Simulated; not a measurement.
Below: the site moment of Cr2HgS4, space group Fd-3m.

Computed with an electronic-structure code: PBE with U = 3.5 eV on Cr d; plane-wave spin-polarised DFT, collinear, default PAW files, self-consistent single point. Settings: cutoff 420 eV, 6×6×6 k-mesh, Fermi-Dirac occupations, smearing width 0.1 eV, search for lower states off, initial order ferri +++-, supercell matrix ([1, 0, 0], [0, 1, 0], [0, 0, 1]), start orbitals matrices of the lowest run so far, starting moments on Cr, summing to 6 μB. The run is spin-polarised, with a total moment of 6.00 μB a cell. The program's warnings: symmetry narrowed by occupation matrices. Functional: PBE with U = 3.5 eV on Cr d. The state is ferrimagnetic and need not be the lowest. The cell is a computed entry of a database, at its computed volume; whether it is the phase that this substance takes at low temperature was not checked, so the results belong to this structure alone. The program's own search for lower states was off in the run that this rests on.

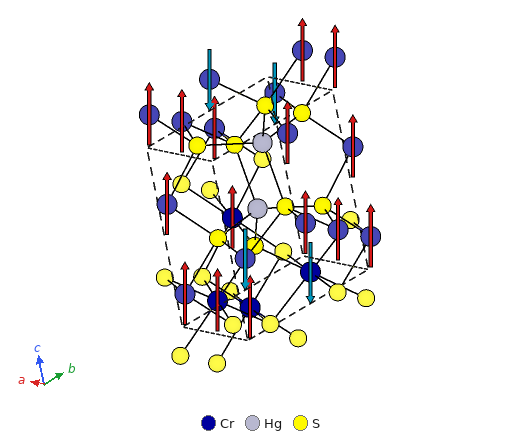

Site moment as arrows, the longest 2.92 μB. Up and down stand for the sign. Arrows give size and sign along the axis of quantisation, drawn up and down the page. The two directions have two colours. Some periodic images of atoms are drawn too.

Q: Read off the main features.

Of the site moment by atom, the largest in size is 2.92 μB, on Cr1. The site moments add up to 5.30 μB, near the cell's 6.00 μB; the rest lies between the atoms.

Cost of the run (SCF, PBE+U, spin-polarised, Cr2HgS4, 14 atoms, k-mesh 6×6×6, cutoff 420 eV): 2.2 min of wall time on 4 threads of Arm Neoverse V1, shared host.

[Hosts, paths, dates, database ids (printed as entryN), source tags and the programs' standing remarks are cut or masked in the printed files.]

[Where a cell is said to come from a database of computed structures, the database is the Materials Project.]
